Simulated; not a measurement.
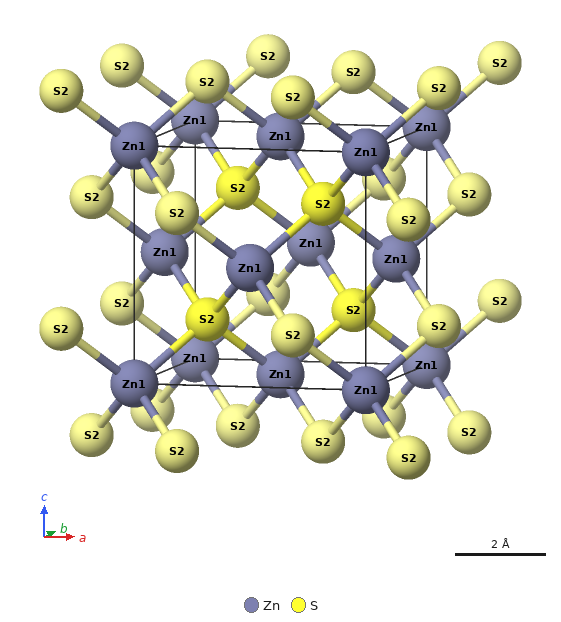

The structure (ball-and-stick view of the cell 4 times as large as that of the calculation, set on its symmetry axes, seen slightly off an axis; neighbours outside the cell are drawn fainter; atoms are numbered from 1 in the order of the input).

**Single-point calculation of ZnS**

- system: ZnS (F-43m, 2 atoms in the cell)
- method: DFT, PBEsol, plane waves, PAW, no spin polarisation

The structure derives from a Materials Project entry. Figures and captions count atoms from 1; the log counts them from 0 in places.

The program's output
```
the run goes by scf.lower_state_search full: where its kind and settings allow, a search for a lower-energy state can add stability tests and further SCF calculations, which can take many times as long as the SCF (see the manual's entry of the key); standard usually adds fewer, off none
Engine: dft, aarch64-unknown-linux-gnu
Pseudopotentials: kind: paw
Pseudopotential: Zn, paw, valence charge 12, recommended cutoff 420 eV (normal), Zn.paw
Pseudopotential: S, paw, valence charge 6, recommended cutoff 420 eV (normal), S.paw
Functional definition: PBEsol
  exchange = pbesol_x
  correlation = pbesol_c
Crystal: 2 atoms, lattice volume = 38.413 Å³
Basis set: ecut = 420 eV, 749 PW (Γ), exchange–correlation on 54×54×54 points (8 copies of the dense FFT grid, shifted against one another)
Bands: 13, of which v1, the nominal top of the filled ones, is band 9 counted from 1 (8 counted from 0)
Symmetry: 24 space group operations
Space group: F-43m (ITA 216), of the structure as read, at distance tolerance 3.4e-5 Å
k-points: 47 of 1000 (time reversal used)
Non-local potential: Zn, projectors of the file, l = 0: 2, l = 1: 2, l = 2: 3, l = 3: 1
Non-local potential: S, projectors of the file, l = 0: 2, l = 1: 2, l = 2: 2
PAW form: soft (Blöchl's): semilocal exchange-correlation on the pseudo side does not see the compensation charge
PAW frozen core: Zn, regenerated for the run's functional, and the local potential with it (the file was generated under x = pbe(κ = 0.804, μ = 0.2195149727645171), c = pbe(β = 0.06672455060314922))
PAW frozen core: S, regenerated for the run's functional, and the local potential with it (the file was generated under x = pbe(κ = 0.804, μ = 0.2195149727645171), c = pbe(β = 0.06672455060314922))
PAW one-centre angular grid: Zn, 590 points (default); XC on 64 Gauss nodes
PAW one-centre angular grid: S, 110 points (default); XC on 64 Gauss nodes
Initial density: superposition of atomic densities (neutral atoms: chi_scale 0, normalization atom), corrected by the library's trained network
Initial wavefunctions: pseudopotential atomic-orbital guess
Functional: x = pbesol(κ = 0.804, μ = 0.12345679012345678), c = pbesol(β = 0.046)
SCF iter   1: F=—  HF=-4167.444823 eV  |F-HF|=—  |Δ(HF+E_count)|=         —  Δρ=5.57e-3  dr2=1.38e-2  ethr=1.77e-3  ⟨swp⟩=6.0  Hψ=3754  notcnv=0
preconditioner: auto → none  [insulator: Δε(μ)=2.032 eV  Ē_g=12.224 eV  σ=0.020 eV  W_gap=1.00  n_scr=14 (ndim 8)  ℏωp=25.4 eV  f_vac=0.023  D(μ)=0.00/eV (n_scr^D=0)  ε∞_Penn≈5.3]
SCF iter   2: F=—  HF=-4167.440430 eV  |F-HF|=—  |Δ(HF+E_count)|=   4.39e-3  Δρ=8.99e-4  dr2=1.60e-4  ethr=7.68e-5  ⟨swp⟩=2.9  Hψ=1584  notcnv=0
SCF iter   3: F=—  HF=-4167.440462 eV  |F-HF|=—  |Δ(HF+E_count)|=   3.27e-5  Δρ=7.72e-4  dr2=1.24e-4  ethr=8.91e-7  ⟨swp⟩=2.0  Hψ=1007  notcnv=0
SCF iter   4: F=—  HF=-4167.440468 eV  |F-HF|=—  |Δ(HF+E_count)|=   6.16e-6  Δρ=2.45e-4  dr2=1.77e-5  ethr=6.87e-7  ⟨swp⟩=2.0  Hψ=981  notcnv=0
SCF iter   5: F=—  HF=-4167.440472 eV  |F-HF|=—  |Δ(HF+E_count)|=   3.34e-6  Δρ=3.50e-5  dr2=2.77e-7  ethr=9.85e-8  ⟨swp⟩=2.0  Hψ=987  notcnv=0
SCF iter   6: F=-4167.440472 eV  HF=-4167.440472 eV  |F-HF|=4.45e-9  |Δ(HF+E_count)|=   1.67e-7  Δρ=4.21e-6  dr2=3.45e-9  ethr=5.56e-10  ⟨swp⟩=5.6  Hψ=2976  notcnv=0
SCF 1 converged in 6 iterations: F = -4167.440472 eV  dr2 = 3.45e-9
  greatest PAW one-centre occupation: 0.983 electrons in one spin orbital (limit 2), on the Zn atom at site 0 (counted from 0), in its partial waves of l = 2
Symmetry: 1 space group operations
k-points: 504 of 1000 (time reversal used)
Initial density: read from a saved state, or passed on in memory by an earlier SCF of this step, an earlier step, the calling program or the single point that the run made first
iter 1 solved again at ethr=2.09e-7 eV; its pass at ethr=3.10e-3 eV (dr2=3.76e-5 eV) is discarded
SCF iter   1: F=—  HF=-4167.440472 eV  |F-HF|=—  |Δ(HF+E_count)|=         —  Δρ=4.21e-6  dr2=3.36e-9  ethr=2.09e-7  ⟨swp⟩=3.0  Hψ=56999  notcnv=0
eigensolver tolerance schedule: the retry pair's looser diagonalisation over-reported the residual by 11200.58 of it (diagonalisation noise at 3.08 of the residual, at the tolerance the schedule requests for it); recorded, not acted on — ethr = c·dr2/N_el stays at c = 1.0e-1
preconditioner: auto → none  [insulator: Δε(μ)=2.087 eV  Ē_g=12.251 eV  σ=0.020 eV  W_gap=1.00  n_scr=14 (ndim 8)  ℏωp=25.4 eV  f_vac=0.018  D(μ)=0.00/eV (n_scr^D=0)  ε∞_Penn≈5.3]
SCF iter   2: F=-4167.440472 eV  HF=-4167.440472 eV  |F-HF|=1.43e-9  |Δ(HF+E_count)|=   2.76e-9  Δρ=2.21e-6  dr2=9.53e-10  ethr=1.87e-11  ⟨swp⟩=3.0  Hψ=17325  notcnv=0
SCF 2 converged in 2 iterations: F = -4167.440472 eV  dr2 = 9.53e-10
an SCF from the run's close, with 23 of the crystal's symmetry operations given up (504 k-points in place of 47), reached no lower state that the run goes on to. This is no proof of a minimum
SCF converged after 6 iterations
Free energy (F): -4167.440472 eV
Harris-Foulkes:  -4167.440472 eV  (|F-HF|=4.45e-9)
Internal energy: -4167.440472 eV  (E = F + TS)
E sigma→0 (E₀):  -4167.440472 eV
Fermi energy:    7.082584 eV
--- Per-component energies (eV) ---
  E_band       = 7.337002
  E_kinetic    = 238.645536
  E_local      = -2024.197638  (includes V_loc(G=0)·N_el)
  E_nonlocal   = 643.838231
  E_hartree    = 845.138206
  E_xc         = -232.138345
  E_vxc        = -140.346578  (∫ρ·V_xc dr)
  E_paw        = -2374.994904  (= ΣΔE_a)
  E_vpaw       = -400.879085  (= ΣTr[D̂ρ^β])
  E_aug_tail   = -0.000370  (compensation charges beyond the density's cutoff)
  E_ewald      = -1264.590492
  E_core_change = 0.859304  (= ΣΔE_core)
  E_smearing   = -0.000000  (= −TS)
  E_closure    = -0.000000  (closes the sum)
  Σ components = -4167.440472   (vs F -4167.440472, Δ=0.00e0)
--- Forces (eV/Å), atoms counted from 1 ---
  atom   1  Zn    -0.00000000     0.00000000     0.00000000
  atom   2  S      0.00000000    -0.00000000    -0.00000000
  max |Σ_I F_I| component: 7.40e-17 eV/Å
--- Stress (GPa, compression-positive) ---
        0.016603      -0.000000      -0.000000
        0.000000       0.016603       0.000000
       -0.000000       0.000000       0.016603
  P = ⅓ Tr σ = 0.0166 GPa (0.166 kbar)
--- Band table (eV; the first three rows and the last of 47) ---
  k-point 0: bands = ["-7.3065", "-0.4458", "-0.4458", "-0.4458", "0.0857", "0.0857", "6.0392", "6.0392", "6.0392", "8.1258", "12.2911", "12.2911", "12.2911"]
  k-point 1: bands = ["-7.2261", "-0.4485", "-0.4311", "-0.4311", "0.0843", "0.0843", "5.2153", "5.9355", "5.9355", "8.7526", "12.2067", "12.4686", "12.4686"]
  k-point 2: bands = ["-7.0037", "-0.4375", "-0.3950", "-0.3950", "0.0840", "0.0840", "3.8107", "5.6849", "5.6849", "9.3890", "12.4715", "12.8185", "12.8185"]
  k-point 46: bands = ["-5.9680", "-0.3385", "-0.1411", "-0.0208", "0.0815", "0.4973", "1.2791", "3.1580", "3.2227", "11.1795", "11.7762", "14.3234", "14.4619"]
```

This output came from the following input.

Input
```yaml
crystal:
  lattice:
    - [0.0, 2.6780454807, 2.6780454807]
    - [2.6780454807, 0.0, 2.6780454807]
    - [2.6780454807, 2.6780454807, 0.0]
  atoms:
    - { symbol: Zn, position: [0.0, 0.0, 0.0] }
    - { symbol: S, position: [0.75, 0.75, 0.75] }
basis:
  ecutwfc: 420
kpoints:
  mp_grid: { grid: [10, 10, 10] }
hamiltonian:
  xc: pbesol
scf:
  occupations: { method: gaussian, width: 0.02 }
  lower_state_search: full
output:
  forces: true
  eigenvalues: true
  stress: true
```

Run as:
```bash
dft run input.yaml --threads 4 --pin off --max-ram 8192MiB --backend cpu --events-out ev --progress --plain --runs-dir out
```

Key numbers

| quantity | value |
| --- | --- |
| outcome | converged |
| space group (tolerance 0.01 Å) | F-43m (216) |
| electrons treated | 18 |
| free energy | −4167.4405 eV |
| Fermi energy | 7.083 eV |
| gap on the k-point mesh | 2.09 eV |
| pressure | 0.02 GPa |
| largest force (length of the vector) | under 0.001 eV/Å |
| hardware | 4 threads of Arm Neoverse V2, 24 GiB of memory available, shared host |
| wall time | 18 s (CPU time 69 s) |
| peak memory | 0.67 GiB |

Notes

Settings chosen away from the usual ones: scf.lower_state_search set to full.
